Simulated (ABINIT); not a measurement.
# AlAs (F-43m): making up for missing bands, part 2 of 2

Aim: few bands, with and without a completion of the sum over empty states, for AlAs (F-43m).

ABINIT 10.8.3; PBE and many-body steps on it, plane waves. Known limits of the many-body steps: not at the basis limit; no spin-orbit coupling; coarse k mesh.

So far. Step 3 (Screening, 4×4×4 mesh, 148 bands, screening to 190.5 eV): Local fields lower ε∞ by 11 %. On a Γ-centred mesh this coarse the value itself is usually too large, while a short band sum pulls it down. Step 4 (148 bands): The gap on the mesh goes from 1.44 eV to 1.95 eV, a correction of +0.51 eV.

## Step 6: 25 bands

This step: G0W0 on PBE, plane waves, norm-conserving pseudopotentials.

The input, run.abi:

```
acell 3*1.0 Angstrom
rprim 
  0.000000000000 2.830400000000 2.830400000000
  2.830400000000 0.000000000000 2.830400000000
  2.830400000000 2.830400000000 -0.000000000000
ntypat 2
znucl 13 33
natom 2
typat 1 2
xred 
  0.000000000000 0.000000000000 0.000000000000
  0.250000000000 0.250000000000 0.250000000000
pp_dirpath "pseudos"
pseudos "Al.upf, As.upf"
ecut 44
ngkpt 4 4 4
nshiftk 1
shiftk 0 0 0
kptopt 1
chksymbreak 0
istwfk *1
occopt 1
irdwfk 1
optdriver 4
nband 25
gwcalctyp 0
ecutsigx 44
symsigma 1
nkptgw 2
kptgw 
  0.0000000000 0.0000000000 0.0000000000
  0.5000000000 0.5000000000 0.0000000000
bdgw 
  11 17
  12 15
ecuteps 7
irdscr 1
ppmodel 1
indata_prefix "in"
outdata_prefix "out"
tmpdata_prefix "tmp"
```

On the command line:

```bash
$ OMP_NUM_THREADS=1 mpirun -n 8 abinit run.abi > log
```

What it wrote:

```text
.Version 10.8.3 of ABINIT. v10.8.2 released Aug 2026.

 Symmetries : space group F-4 3 m (#216); Bravais cF (face-center cubic)
[... echo of the input left out ...]
== DATASET  1 ==================================================================
-   mpi_nproc: 8, omp_nthreads: 1 (-1 if OMP is not activated)

--- !DatasetInfo
iteration_state: {dtset: 1, }
dimensions: {natom: 2, nkpt: 8, mband: 25, nsppol: 1, nspinor: 1, nspden: 1, mpw: 4314, }
cutoff_energies: {ecut:  44.0, pawecutdg:  -1.0, }
electrons: {nelect:   2.60000000E+01, charge:   0.00000000E+00, occopt:   1.00000000E+00, tsmear:   1.00000000E-02, }

 SIGMA: Calculation of the GW corrections

 Based on a program developped by R.W. Godby, V. Olevano, G. Onida, and L. Reining.
 Incorporated in ABINIT by V. Olevano, G.-M. Rignanese, and M. Torrent.
.Using double precision arithmetic ; gwpc =  8

[... cell and pseudopotentials left out ...]
--------------------------------------------------------------------------------

 ==== K-mesh for the wavefunctions ====
 Number of points in the irreducible wedge :     8
[... list of points left out ...]
 Together with 24 symmetry operations and time-reversal symmetry
 yields    64 points in the full Brillouin Zone.

 ==== Q-mesh for screening function ====
 Number of points in the irreducible wedge :     8
[... list of points left out ...]
 Together with 24 symmetry operations and time-reversal symmetry
 yields    64 points in the full Brillouin Zone.

 vcoul_init : cutoff-mode = AUXILIARY_FUNCTION
 q-points for optical limit:   1
     1)      0.000010    0.000020    0.000030
 setmesh: FFT mesh size selected  =    45x   45x   45
          total number of points  =        91125

 Number of electrons calculated from density =   26.0000; Expected =   26.0000
[...]
number of omega for Sigma on real axis              0
 max omega for Sigma on real axis  [eV]           0.00
 zcut for avoiding poles [eV]                     0.10

 EPSILON^-1 parameters (SCR file):
 dimension of the eps^-1 matrix on file            283
 dimension of the eps^-1 matrix used               283
 number of plane-waves for wavefunctions          4279
 number of bands                                    25
 number of q-points in IBZ                           8
 number of frequencies                               2
 number of real frequencies                          1
 number of imag frequencies                          1

 matrix elements of self-energy operator (all in [eV])

 Perturbative Calculation

--- !SelfEnergy_ee
iteration_state: {dtset: 1, }
kpoint     : [   0.000,    0.000,    0.000, ]
spin       : 1
KS_gap     :    2.044
QP_gap     :    2.700
Delta_QP_KS:    0.656
data: !SigmaeeData |
     Band     E0 <VxcDFT>   SigX SigC(E0)      Z dSigC/dE  Sig(E)    E-E0       E
       11   4.434 -13.057 -14.997   2.353   0.794  -0.260 -12.729   0.328   4.762
       12   4.434 -13.057 -14.997   2.353   0.794  -0.260 -12.729   0.328   4.762
       13   4.434 -13.057 -14.997   2.353   0.794  -0.260 -12.729   0.328   4.762
[...]
--- !SelfEnergy_ee
iteration_state: {dtset: 1, }
kpoint     : [   0.500,    0.500,    0.000, ]
spin       : 1
KS_gap     :    3.609
QP_gap     :    4.204
Delta_QP_KS:    0.595
data: !SigmaeeData |
     Band     E0 <VxcDFT>   SigX SigC(E0)      Z dSigC/dE  Sig(E)    E-E0       E
[...]
14   5.870  -8.423  -4.736  -2.998   0.808  -0.237  -7.866   0.557   6.426
       15   6.735  -9.140  -5.244  -2.916   0.807  -0.240  -8.350   0.790   7.525

== END DATASET(S) ==============================================================
================================================================================

 -outvars: echo values of variables after computation  --------
           etotal      0.0000000000E+00
            nband          25
             nkpt           8
          spgroup         216
 [... the other variables as echoed above ...]

 Calculation completed.
```

Elapsed: 9.5 s, on 8 MPI ranks of Arm Neoverse N1, shared host; peak memory 1.2 GiB.

This step gave:

```
G0W0 gap on the points computed              : 1.664 eV
starting gap on the mesh                     : 1.436 eV
k of the valence top                         : 0, 0, 0
k of the conduction bottom                   : 0.5, 0.5, 0
Z at the valence top                         : 0.794
Z at the conduction bottom                   : 0.808
least direct G0W0 gap on the computed points : 2.7 eV
```

Against G0W0 in ABINIT (4×4×4 mesh, 148 bands, screening to 190.5 eV, Godby-Needs plasmon pole), the gap moves by −0.282 eV.

## Step 7: Screening, 4×4×4 mesh, 25 bands, screening to 190.5 eV

This step: RPA screening on PBE, plane waves, norm-conserving pseudopotentials.

run.abi, as its differences from that of step 6:

```diff
@@ -23,17 +23,10 @@
 irdwfk 1
-optdriver 4
+optdriver 3
 nband 25
-gwcalctyp 0
-ecutsigx 44
-symsigma 1
-nkptgw 2
-kptgw 
-  0.0000000000 0.0000000000 0.0000000000
-  0.5000000000 0.5000000000 0.0000000000
-bdgw 
-  11 17
-  12 15
 ecuteps 7
-irdscr 1
-ppmodel 1
+inclvkb 2
+awtr 1
+symchi 1
+gwcomp 1
+gwencomp 2
 indata_prefix "in"
```

What it wrote:

```text
.Version 10.8.3 of ABINIT. v10.8.2 released Aug 2026.

 Symmetries : space group F-4 3 m (#216); Bravais cF (face-center cubic)
[... echo of the input left out ...]
== DATASET  1 ==================================================================
-   mpi_nproc: 8, omp_nthreads: 1 (-1 if OMP is not activated)

--- !DatasetInfo
iteration_state: {dtset: 1, }
dimensions: {natom: 2, nkpt: 8, mband: 25, nsppol: 1, nspinor: 1, nspden: 1, mpw: 4314, }
cutoff_energies: {ecut:  44.0, pawecutdg:  -1.0, }
[...]
--------------------------------------------------------------------------------
[... chi0 elements left out ...]
 For q-point:  0.000010 0.000020 0.000030
  dielectric constant =  14.1902
  dielectric constant without local fields =  15.9233

  Average fulfillment of the sum rule on Im[epsilon] for q-point    1 :    100.54  [%]
[... wings left out ...]
  q-point number  2        q = ( 0.250000, 0.000000, 0.000000) [r.l.u.]
--------------------------------------------------------------------------------
[... chi0 elements left out ...]
  Average fulfillment of the sum rule on Im[epsilon] for q-point    2 :     95.72  [%]

 [... 6 further q-points ...]
```

Elapsed: 36 s, on 8 MPI ranks; peak memory 1.3 GiB; 4.7 min of CPU time.

This step gave:

| Property | Result |
| --- | --- |
| ε∞ with local fields, on this mesh, along the program's q direction | 14.19 |
| the same without local fields | 15.92 |
| plasma frequency | 28.12 eV |
| plane waves in the screening matrix | 283 |

## Step 8: 25 bands, completed

This step: G0W0 on PBE, plane waves, norm-conserving pseudopotentials.

run.abi, as its differences from that of step 7:

```diff
@@ -23,8 +23,17 @@
 irdwfk 1
-optdriver 3
+optdriver 4
 nband 25
+gwcalctyp 0
+ecutsigx 44
+symsigma 1
+nkptgw 2
+kptgw 
+  0.0000000000 0.0000000000 0.0000000000
+  0.5000000000 0.5000000000 0.0000000000
+bdgw 
+  11 17
+  12 15
 ecuteps 7
-inclvkb 2
-awtr 1
-symchi 1
+irdscr 1
+ppmodel 1
 gwcomp 1
```

What it wrote:

```text
.Version 10.8.3 of ABINIT. v10.8.2 released Aug 2026.

 Symmetries : space group F-4 3 m (#216); Bravais cF (face-center cubic)
[... echo of the input left out ...]
== DATASET  1 ==================================================================
-   mpi_nproc: 8, omp_nthreads: 1 (-1 if OMP is not activated)

--- !DatasetInfo
iteration_state: {dtset: 1, }
dimensions: {natom: 2, nkpt: 8, mband: 25, nsppol: 1, nspinor: 1, nspden: 1, mpw: 4314, }
cutoff_energies: {ecut:  44.0, pawecutdg:  -1.0, }
[...]
Band     E0 <VxcDFT>   SigX SigC(E0)      Z dSigC/dE  Sig(E)    E-E0       E
[...]
14   5.870  -8.423  -4.736  -3.586   0.811  -0.232  -8.341   0.081   5.951
       15   6.735  -9.140  -5.244  -3.597   0.811  -0.234  -8.898   0.242   6.977

== END DATASET(S) ==============================================================
================================================================================

 -outvars: echo values of variables after computation  --------
           etotal      0.0000000000E+00
            nband          25
             nkpt           8
          spgroup         216
 [... the other variables as echoed above ...]

 Calculation completed.
```

Run time: 8.9 s. Hardware: 8 MPI ranks; peak memory 1.1 GiB; 70 s of CPU time.

Numbers from this step:

```
G0W0 gap on the points computed              : 2.093 eV
starting gap on the mesh                     : 1.436 eV
k of the valence top                         : 0, 0, 0
k of the conduction bottom                   : 0.5, 0.5, 0
least direct G0W0 gap on the computed points : 2.802 eV
```

Against G0W0 in ABINIT (4×4×4 mesh, 148 bands, screening to 190.5 eV, Godby-Needs plasmon pole), the gap moves by +0.147 eV.

## Step 9: Screening, 4×4×4 mesh, 60 bands, screening to 190.5 eV

This step: RPA screening on PBE, plane waves, norm-conserving pseudopotentials.

run.abi, as its differences from that of step 8:

```diff
@@ -23,19 +23,8 @@
 irdwfk 1
-optdriver 4
-nband 25
-gwcalctyp 0
-ecutsigx 44
-symsigma 1
-nkptgw 2
-kptgw 
-  0.0000000000 0.0000000000 0.0000000000
-  0.5000000000 0.5000000000 0.0000000000
-bdgw 
-  11 17
-  12 15
+optdriver 3
+nband 60
 ecuteps 7
-irdscr 1
-ppmodel 1
-gwcomp 1
-gwencomp 2
+inclvkb 2
+awtr 1
+symchi 1
 indata_prefix "in"
```

What it wrote:

```text
.Version 10.8.3 of ABINIT. v10.8.2 released Aug 2026.

 Symmetries : space group F-4 3 m (#216); Bravais cF (face-center cubic)
[... echo of the input left out ...]
== DATASET  1 ==================================================================
-   mpi_nproc: 8, omp_nthreads: 1 (-1 if OMP is not activated)

--- !DatasetInfo
iteration_state: {dtset: 1, }
dimensions: {natom: 2, nkpt: 8, mband: 60, nsppol: 1, nspinor: 1, nspden: 1, mpw: 4314, }
cutoff_energies: {ecut:  44.0, pawecutdg:  -1.0, }
[...]
--------------------------------------------------------------------------------
[... chi0 elements left out ...]
 For q-point:  0.000010 0.000020 0.000030
  dielectric constant =  14.1900
  dielectric constant without local fields =  15.9470

  Average fulfillment of the sum rule on Im[epsilon] for q-point    1 :     31.58  [%]
[... wings left out ...]
  q-point number  2        q = ( 0.250000, 0.000000, 0.000000) [r.l.u.]
--------------------------------------------------------------------------------
[... chi0 elements left out ...]
  Average fulfillment of the sum rule on Im[epsilon] for q-point    2 :     36.83  [%]

 [... 6 further q-points ...]
```

Wall time 43 s (8 MPI ranks); peak memory 1.4 GiB; 5.7 min of CPU time.

This step gave:

```yaml
eps_infinity_with_local_fields_on_this_mesh_along_the_program_s_q_direction: 14.19
the_same_without_local_fields: 15.95
plasma_frequency: 28.12 eV
plane_waves_in_the_screening_matrix: 283
```

## Step 10: 60 bands

This step: G0W0 on PBE, plane waves, norm-conserving pseudopotentials.

run.abi, as its differences from that of step 9:

```diff
@@ -23,8 +23,17 @@
 irdwfk 1
-optdriver 3
+optdriver 4
 nband 60
+gwcalctyp 0
+ecutsigx 44
+symsigma 1
+nkptgw 2
+kptgw 
+  0.0000000000 0.0000000000 0.0000000000
+  0.5000000000 0.5000000000 0.0000000000
+bdgw 
+  11 17
+  12 15
 ecuteps 7
-inclvkb 2
-awtr 1
-symchi 1
+irdscr 1
+ppmodel 1
 indata_prefix "in"
```

What it wrote:

```text
.Version 10.8.3 of ABINIT. v10.8.2 released Aug 2026.

 Symmetries : space group F-4 3 m (#216); Bravais cF (face-center cubic)
[... echo of the input left out ...]
== DATASET  1 ==================================================================
-   mpi_nproc: 8, omp_nthreads: 1 (-1 if OMP is not activated)

--- !DatasetInfo
iteration_state: {dtset: 1, }
dimensions: {natom: 2, nkpt: 8, mband: 60, nsppol: 1, nspinor: 1, nspden: 1, mpw: 4314, }
cutoff_energies: {ecut:  44.0, pawecutdg:  -1.0, }
[...]
Band     E0 <VxcDFT>   SigX SigC(E0)      Z dSigC/dE  Sig(E)    E-E0       E
[...]
14   5.870  -8.423  -4.736  -3.607   0.803  -0.246  -8.359   0.064   5.933
       15   6.735  -9.140  -5.244  -3.628   0.800  -0.250  -8.926   0.214   6.949

== END DATASET(S) ==============================================================
================================================================================

 -outvars: echo values of variables after computation  --------
           etotal      0.0000000000E+00
            nband          60
             nkpt           8
          spgroup         216
 [... the other variables as echoed above ...]

 Calculation completed.
```

Wall time 13 s (8 MPI ranks); peak memory 1.3 GiB; 1.7 min of CPU time.

Numbers from this step:

```
G0W0 gap on the points computed              : 1.803 eV
starting gap on the mesh                     : 1.436 eV
k of the valence top                         : 0, 0, 0
k of the conduction bottom                   : 0.5, 0.5, 0
least direct G0W0 gap on the computed points : 2.754 eV
```

Against G0W0 in ABINIT (4×4×4 mesh, 148 bands, screening to 190.5 eV, Godby-Needs plasmon pole), the gap moves by −0.143 eV.

## Step 11: Screening, 4×4×4 mesh, 60 bands, screening to 190.5 eV

This step: RPA screening on PBE, plane waves, norm-conserving pseudopotentials.

run.abi, as its differences from that of step 10:

```diff
@@ -23,17 +23,10 @@
 irdwfk 1
-optdriver 4
+optdriver 3
 nband 60
-gwcalctyp 0
-ecutsigx 44
-symsigma 1
-nkptgw 2
-kptgw 
-  0.0000000000 0.0000000000 0.0000000000
-  0.5000000000 0.5000000000 0.0000000000
-bdgw 
-  11 17
-  12 15
 ecuteps 7
-irdscr 1
-ppmodel 1
+inclvkb 2
+awtr 1
+symchi 1
+gwcomp 1
+gwencomp 2
 indata_prefix "in"
```

What it wrote:

```text
.Version 10.8.3 of ABINIT. v10.8.2 released Aug 2026.

 Symmetries : space group F-4 3 m (#216); Bravais cF (face-center cubic)
[... echo of the input left out ...]
== DATASET  1 ==================================================================
-   mpi_nproc: 8, omp_nthreads: 1 (-1 if OMP is not activated)

--- !DatasetInfo
iteration_state: {dtset: 1, }
dimensions: {natom: 2, nkpt: 8, mband: 60, nsppol: 1, nspinor: 1, nspden: 1, mpw: 4314, }
cutoff_energies: {ecut:  44.0, pawecutdg:  -1.0, }
[...]
--------------------------------------------------------------------------------
[... chi0 elements left out ...]
 For q-point:  0.000010 0.000020 0.000030
  dielectric constant =  14.2097
  dielectric constant without local fields =  15.9470

  Average fulfillment of the sum rule on Im[epsilon] for q-point    1 :     91.73  [%]
[... wings left out ...]
  q-point number  2        q = ( 0.250000, 0.000000, 0.000000) [r.l.u.]
--------------------------------------------------------------------------------
[... chi0 elements left out ...]
  Average fulfillment of the sum rule on Im[epsilon] for q-point    2 :     96.26  [%]

 [... 6 further q-points ...]
```

Run time: 62 s. Hardware: 8 MPI ranks; peak memory 1.5 GiB.

Numbers from this step:

```yaml
eps_infinity_with_local_fields_on_this_mesh_along_the_program_s_q_direction: 14.21
the_same_without_local_fields: 15.95
plasma_frequency: 28.12 eV
plane_waves_in_the_screening_matrix: 283
```

## Step 12: 60 bands, completed

This step: G0W0 on PBE, plane waves, norm-conserving pseudopotentials.

run.abi, as its differences from that of step 11:

```diff
@@ -23,8 +23,17 @@
 irdwfk 1
-optdriver 3
+optdriver 4
 nband 60
+gwcalctyp 0
+ecutsigx 44
+symsigma 1
+nkptgw 2
+kptgw 
+  0.0000000000 0.0000000000 0.0000000000
+  0.5000000000 0.5000000000 0.0000000000
+bdgw 
+  11 17
+  12 15
 ecuteps 7
-inclvkb 2
-awtr 1
-symchi 1
+irdscr 1
+ppmodel 1
 gwcomp 1
```

What it wrote:

```text
.Version 10.8.3 of ABINIT. v10.8.2 released Aug 2026.

 Symmetries : space group F-4 3 m (#216); Bravais cF (face-center cubic)
[... echo of the input left out ...]
== DATASET  1 ==================================================================
-   mpi_nproc: 8, omp_nthreads: 1 (-1 if OMP is not activated)

--- !DatasetInfo
iteration_state: {dtset: 1, }
dimensions: {natom: 2, nkpt: 8, mband: 60, nsppol: 1, nspinor: 1, nspden: 1, mpw: 4314, }
cutoff_energies: {ecut:  44.0, pawecutdg:  -1.0, }
[...]
Band     E0 <VxcDFT>   SigX SigC(E0)      Z dSigC/dE  Sig(E)    E-E0       E
[...]
14   5.870  -8.423  -4.736  -3.868   0.804  -0.244  -8.568  -0.146   5.724
       15   6.735  -9.140  -5.244  -3.930   0.801  -0.249  -9.168  -0.028   6.707

== END DATASET(S) ==============================================================
================================================================================

 -outvars: echo values of variables after computation  --------
           etotal      0.0000000000E+00
            nband          60
             nkpt           8
          spgroup         216
 [... the other variables as echoed above ...]

 Calculation completed.
```

It took 14 s on 8 MPI ranks; peak memory 1.5 GiB; 1.8 min of CPU time.

This step gave:

- G0W0 gap on the points computed: 2.105 eV
- starting gap on the mesh: 1.436 eV
- k of the valence top: 0, 0, 0
- k of the conduction bottom: 0.5, 0.5, 0
- least direct G0W0 gap on the computed points: 2.812 eV

Against G0W0 in ABINIT (4×4×4 mesh, 148 bands, screening to 190.5 eV, Godby-Needs plasmon pole), the gap moves by +0.159 eV.

## Step 13: The runs together

Times are wall times on 8 MPI ranks of Arm Neoverse N1, shared host, good to a factor of about two. A run's time includes the screening step that it read.

```csv
run,mesh,bands,screening cutoff (eV),DFT gap (eV),gap on the mesh (eV),direct (eV),ε∞ used,time
148 bands,4×4×4,148,190.5,1.436,1.946,2.788,14.22,1.7 min
25 bands,4×4×4,25,190.5,1.436,1.664,2.700,14.11,27 s
"25 bands, completed",4×4×4,25,190.5,1.436,2.093,2.802,14.19,44 s
60 bands,4×4×4,60,190.5,1.436,1.803,2.754,14.19,56 s
"60 bands, completed",4×4×4,60,190.5,1.436,2.105,2.812,14.21,76 s
```

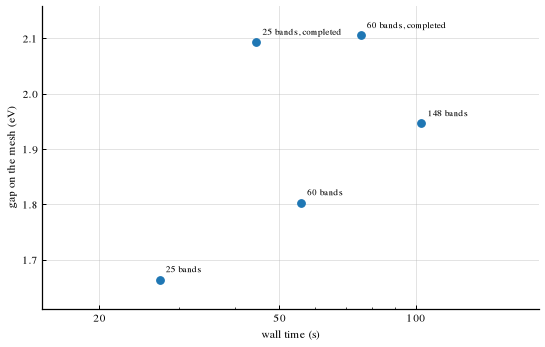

Result against wall time.

## Step 14: Outcome

```yaml
148_bands: 1.946 eV
25_bands: 1.664 eV
25_bands_completed: 2.093 eV
60_bands: 1.803 eV
60_bands_completed: 2.105 eV
```

What this shows: 25 bands: −0.282 eV against 148 bands. 25 bands, completed: +0.147 eV against 148 bands. 60 bands: −0.143 eV against 148 bands. 60 bands, completed: +0.159 eV against 148 bands. The row with most bands is itself short of the limit, so it is no exact reference, and agreement of a truncated run with it can be a cancellation between the edges. In the G0W0 runs levels were corrected at 2 k points alone, so a gap called «on the mesh» is the least over those, and an edge elsewhere would be missed. The 4×4×4 mesh is coarse for this cell, which bears on the long-range parts of exchange and screening. The many-body steps are scalar-relativistic: spin-orbit coupling is not in them.

[Paths, hosts, dates, memory and timing lines, banners, echoed tables and standing remarks are left out of the program output.]

[Logs are printed without paths, hosts, clocks, repeated set-up lines and the standing remarks that a program may print on its own settings, such as how far it seeks lower states.]

[Runs of the session that timed out or met a known fault of the program may be left out.]

[Hosts, paths, dates, database ids (printed as entryN), source tags and the programs' standing remarks are cut or masked in the printed files.]

[G0W0 gaps are taken among the corrected bands and points alone; a level outside them can change the order at an edge.]

[Where the unnamed code stands beside ABINIT at settings called matched, ABINIT's density can come from a denser mesh and the files from another edition; pairs whose starting gaps differed by over 0.03 eV were left out, so agreement reads better than it is.]
